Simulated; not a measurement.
# Band gap of Lu2CCl2 (layers cut from the bulk crystal) from density functionals to GW, part 2 of 2

Aim: the gap of Lu2CCl2 (layers cut from the bulk crystal) at several levels of theory on one structure, with the time that each takes.

Density functionals, hybrids and G0W0, plane waves, PAW. Known limits of the many-body steps: finite bands, screening cutoff and k mesh; no spin-orbit coupling in G0W0; screening cutoff under 40 eV in some runs; crude mesh.

So far. Step 5 (PBE0 on the 6×6×1 mesh): Over mesh and listed points the gap is 2.336 eV, from k = Γ to k = (0.500, 0.000, 0.000). The least direct gap found is 2.479 eV, at k = (0.500, 0.000, 0.000). PBE0 against HSE06: 2.336 − 1.653 = +0.683 eV, with the same mesh, files and cutoff, and both edges at the same k points. Step 6 (G0W0@PBEsol, 6×6×1 mesh, 452 empty bands, screening to …): Over all 7 irreducible mesh points the G0W0 gap is 1.541 eV, from k = Γ to k = (0.000, -0.500, 0.000).

In doubt: masses and optical values from hybrid runs of this build are listed as unsure (step 7), which bears on the screening that GW takes from such a start; one-shot GW on d or f shells is unsure (steps 6, 7), so the values of those runs are not to be relied on.

## 7. G0W0@HSE06, 6×6×1 mesh, 210 empty bands, screening to 39 eV

This step: G0W0 on HSE06, plane waves, PAW.

File input.yaml:

```yaml
crystal:
  lattice:
    - [3.5308224587, 0.0, 0.0]
    - [-1.7654112294, 3.0577819455, 0.0]
    - [0.0, 0.0, 35.2]
  atoms:
    - { symbol: Cl, position: [0.2762067727, 0.7237932273, 0.4147911811] }
    - { symbol: Lu, position: [0.9428734393, 0.0571265607, 0.4635571155] }
    - { symbol: C, position: [0.609540106, 0.390459894, 0.5] }
    - { symbol: Lu, position: [0.2762067727, 0.7237932273, 0.5364428845] }
    - { symbol: Cl, position: [0.9428734393, 0.0571265607, 0.5852088189] }
  periodic: [true, true, false]
kpoints:
  mp_grid: { grid: [6, 6, 1] }
hamiltonian:
  xc: hse06
scf:
  occupations: { method: fixed }
gw:
  n_empty_bands: 210
  ecut_chi: 39.0
  qp_bands: [v2, c2]
  qp_kpoints: band_edges
  screening: { model: contour_deformation }
```

On the command line:

```console
dft run input.yaml --threads 4 --pin off --max-ram 17510MiB --backend cpu --events-out ev --progress --plain --runs-dir out
```

Numbers of over 12 decimals in the logs are rounded to 6 here.

Output:

```text
[...]
Crystal: 5 atoms, lattice volume = 380.036 Å³
Basis set: ecut = 420 eV, 7383 PW (Γ)
Bands: 41, of which v1, the nominal top of the filled ones, is band 34 counted from 1 (33 counted from 0)
Symmetry: 12 space group operations
[...]
k-points: 7 of 36
[...]
SCF iter   1: F=—  HF=-31882.364341 eV  |F-HF|=—  |Δ(HF+E_count)|=         —  Δρ=1.83e-3  dr2=1.59e-2  ethr=1.77e-3  ⟨swp⟩=13.1  Hψ=1519  notcnv=0
[...]
1    35     -2.8160    -8.6937    -3.6286   -13.0016  0.7799    -2.1174    -2.1367  root
     1    36     -1.3582    -8.4732    -3.7473   -12.9240  0.7779    -0.6366    -0.6547  root
[...]
6    33     -7.8053   -18.0337     2.5877   -15.6508  0.7338    -7.6023    -7.6005  root
     6    34     -6.7133   -17.7882     2.2828   -15.6953  0.7557    -6.5245    -6.5234  root
     6    35     -1.4521    -8.8368    -3.8930   -13.4184  0.7628    -0.7418    -0.7635  root
     6    36     -1.0010    -9.3119    -3.9815   -13.9861  0.7415    -0.2910    -0.3084  root
[key lines of the parts left out:]
Free energy (F): -31883.770430 eV
Fermi energy:    -6.169884 eV
```

Elapsed: 5.6 min, on 4 threads of Arm Neoverse V2, shared host; peak memory 8.8 GiB.

This step gave:

* bands summed: 244
* plane waves in the screening matrix: 197
* G0W0 gap over the corrected points: 2.088 eV
* k of the valence top: 0, 0, 0
* k of the conduction bottom: 0, -0.5, 0
* starting gap on the mesh: 1.653 eV
* Z at the valence top: 0.7638
* Z at the conduction bottom: 0.7907
* least direct G0W0 gap over the corrected points: 2.184 eV

Over all 7 irreducible mesh points the G0W0 gap is 2.088 eV, from k = Γ to k = (0.000, -0.500, 0.000). The HSE06 gap of this run on the mesh is 1.653 eV. The two states that bound the G0W0 gap lie that far apart at the start, so the correction of the gap is 2.088 − 1.653 = +0.435 eV. G0W0@HSE06 against G0W0@PBEsol with 244 bands (a further run, in the table below): 2.088 − 1.481 = +0.607 eV, with the same mesh, files and cutoffs, and both edges at the same k points.

## 8. Gap and time by level

Each gap is the least one over the points named; times are wall times on shared hosts, not benchmarks. A G0W0 time includes the run's own self-consistent start. Runs with listed points see these and the mesh alone, so an edge that moves elsewhere is missed. Rows marked * are further runs, not shown as steps, whose inputs differ from the G0W0 step on the same start in the columns given; solver thresholds can differ too. Rows marked ? have an edge level that the program doubts. Symmetry makes (0.500, 0.000, 0.000) and (0.000, -0.500, 0.000) one point.

```tsv
level	mesh	files, cutoff	bands summed, screening	points	gap (eV)	valence top	conduction bottom	least direct gap (eV)	time
PBEsol	6×6×1	soft_2 PAW, 420 eV	-	mesh and path	0.753	Γ	(0.500, 0.000, 0.000)	0.883	5.6 s
PBEsol+SOC	9×9×1	soft_2 PAW, 420 eV	-	mesh and path	0.738	Γ	(0.500, 0.000, 0.000)	0.855	93 s
HSE06	6×6×1	soft_2 PAW, 420 eV	-	mesh and listed points	1.653	Γ	(0.500, 0.000, 0.000)	1.798	1.8 min
PBE0	6×6×1	soft_2 PAW, 420 eV	-	mesh and listed points	2.336	Γ	(0.500, 0.000, 0.000)	2.479	94 s
G0W0@PBEsol*?	6×6×1	soft_2 PAW, 420 eV	108, 19.5 eV	all 7 irreducible mesh points	1.532	Γ	(0.000, -0.500, 0.000)	1.540	33 s
G0W0@PBEsol*	6×6×1	soft_2 PAW, 420 eV	244, 39 eV	all 7 irreducible mesh points	1.481	Γ	(0.000, -0.500, 0.000)	1.538	76 s
G0W0@PBEsol	6×6×1	soft_2 PAW, 420 eV	486, 65 eV	all 7 irreducible mesh points	1.541	Γ	(0.000, -0.500, 0.000)	1.617	4 min
G0W0@PBEsol*	6×6×1	soft_2 PAW, 420 eV	864, 97.5 eV	all 7 irreducible mesh points	1.583	Γ	(0.000, -0.500, 0.000)	1.673	13 min
G0W0@PBEsol*	9×9×1	soft_2 PAW, 420 eV	244, 39 eV	11 of 12 irreducible mesh points	1.649	Γ	(0.000, 0.444, 0.000)	1.699	3.6 min
G0W0@PBEsol*	3×3×1	soft_2 PAW, 420 eV	244, 39 eV	all 3 irreducible mesh points	1.643	Γ	(0.000, 0.333, 0.000)	1.768	16 s
G0W0@HSE06	6×6×1	soft_2 PAW, 420 eV	244, 39 eV	all 7 irreducible mesh points	2.088	Γ	(0.000, -0.500, 0.000)	2.184	5.6 min
```

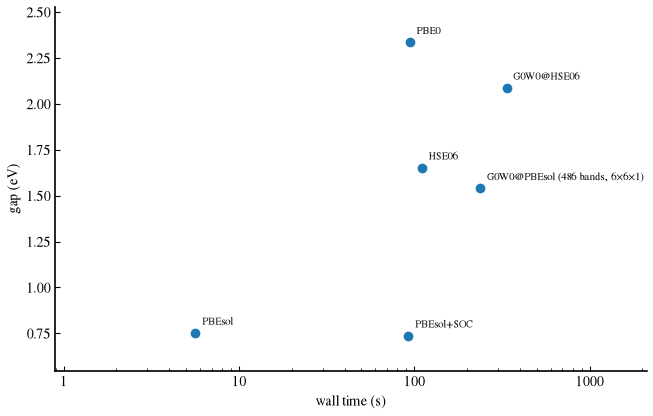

Gap against wall time for the runs shown as steps.

## 9. What came out

- PBEsol, over mesh and path: 0.753 eV
- PBEsol+SOC, over mesh and path: 0.738 eV
- HSE06, over mesh and listed points: 1.653 eV
- PBE0, over mesh and listed points: 2.336 eV
- G0W0@PBEsol (486 bands, 6×6×1), over all 7 irreducible mesh points: 1.541 eV
- G0W0@HSE06, over all 7 irreducible mesh points: 2.088 eV
- known limits: finite bands, screening cutoff and k mesh; no spin-orbit coupling in G0W0; screening cutoff under 40 eV in some runs; crude mesh

The rows run from 0.738 eV (PBEsol+SOC) to 2.336 eV (PBE0). They differ in mesh, bands and screening cutoff of G0W0 and the points over which the gap was sought as well as in level, so only pairs that share these are like for like. HSE06 against PBEsol: 1.653 − 0.753 = +0.900 eV, with the same mesh, files and cutoff, and both edges at the same k points. PBE0 against HSE06: 2.336 − 1.653 = +0.683 eV, with the same mesh, files and cutoff, and both edges at the same k points. G0W0@HSE06 against G0W0@PBEsol with 244 bands: 2.088 − 1.481 = +0.607 eV, with the same mesh, files and cutoffs, and both edges at the same k points. G0W0@PBEsol (486 bands, 6×6×1) moves the gap of its own start on the mesh by 1.541 − 0.753 = +0.788 eV, between the same two levels. Both edges that PBEsol shows over mesh and path lie at k points where levels were corrected. Levels at other points were not corrected, so a lower G0W0 gap elsewhere in the zone is not ruled out. G0W0@HSE06 moves the gap of its own start on the mesh by 2.088 − 1.653 = +0.435 eV, between the same two levels. Both edges that HSE06 shows over mesh and listed points lie at k points where levels were corrected. Levels at other points were not corrected, so a lower G0W0 gap elsewhere in the zone is not ruled out. What spin-orbit coupling does to the G0W0 levels was not computed, so no sum with the G0W0 gap is formed. For G0W0@PBEsol: from 108 bands and 19.5 eV to 864 bands and 97.5 eV the gap moves by 1.583 − 1.532 = +0.051 eV (rung by rung 1.532, 1.481, 1.541, 1.583 eV); bands and screening cutoff rise together, so their parts are not told apart. A line in one over the bands through the two highest rungs gives 1.583 + (1.583 − 1.541) × 486 / (864 − 486) = 1.637 eV, and through the pair below 1.541 + (1.541 − 1.481) × 244 / (486 − 244) = 1.601 eV. The two differ by 0.036 eV, not under the 0.030 eV asked, so the law does not hold well over these rungs and the limit is not known. The other G0W0 rows are shown at one basis each (244 bands), so their distance from the limit is not known here. With the 9×9×1 mesh in place of the 6×6×1 mesh and all else as in the G0W0@PBEsol row with 244 bands, the gap differs by 1.649 − 1.481 = +0.168 eV, and that of the start by 0.813 − 0.753 = +0.060 eV; an edge lies at another k point, so this need not be the shift of one pair of states. With the 3×3×1 mesh in place of the 6×6×1 mesh and all else as in the G0W0@PBEsol row with 244 bands, the gap differs by 1.643 − 1.481 = +0.162 eV, and that of the start by 1.136 − 0.753 = +0.383 eV; an edge lies at another k point, so this need not be the shift of one pair of states. The G0W0 runs are scalar-relativistic. The cell holds Lu; where the f levels lie against the gap was not analysed here. G0W0 is shown with one set of atomic data (soft_2 PAW), so the error from the files is not known here. A screening cutoff under 40 eV is crude: G0W0@HSE06 with 244 bands at 39 eV, G0W0@PBEsol with 108 bands at 19.5 eV and G0W0@PBEsol with 244 bands at 39 eV. The 3×3×1 mesh is crude for this cell: the images of its supercell lie only 11 Å apart.

[Paths, hosts, dates, memory and timing lines, banners, echoed tables and standing remarks are left out of the program output.]

[Logs are printed without paths, hosts, clocks, repeated set-up lines and the standing remarks that a program may print on its own settings, such as how far it seeks lower states.]

[Runs of the session that timed out or met a known fault of the program may be left out.]

[Cells called generated may have been cut or substituted from an entry of the Crystallography Open Database or the Materials Project.]

[Hosts, paths, dates, database ids (printed as entryN), source tags and the programs' standing remarks are cut or masked in the printed files.]
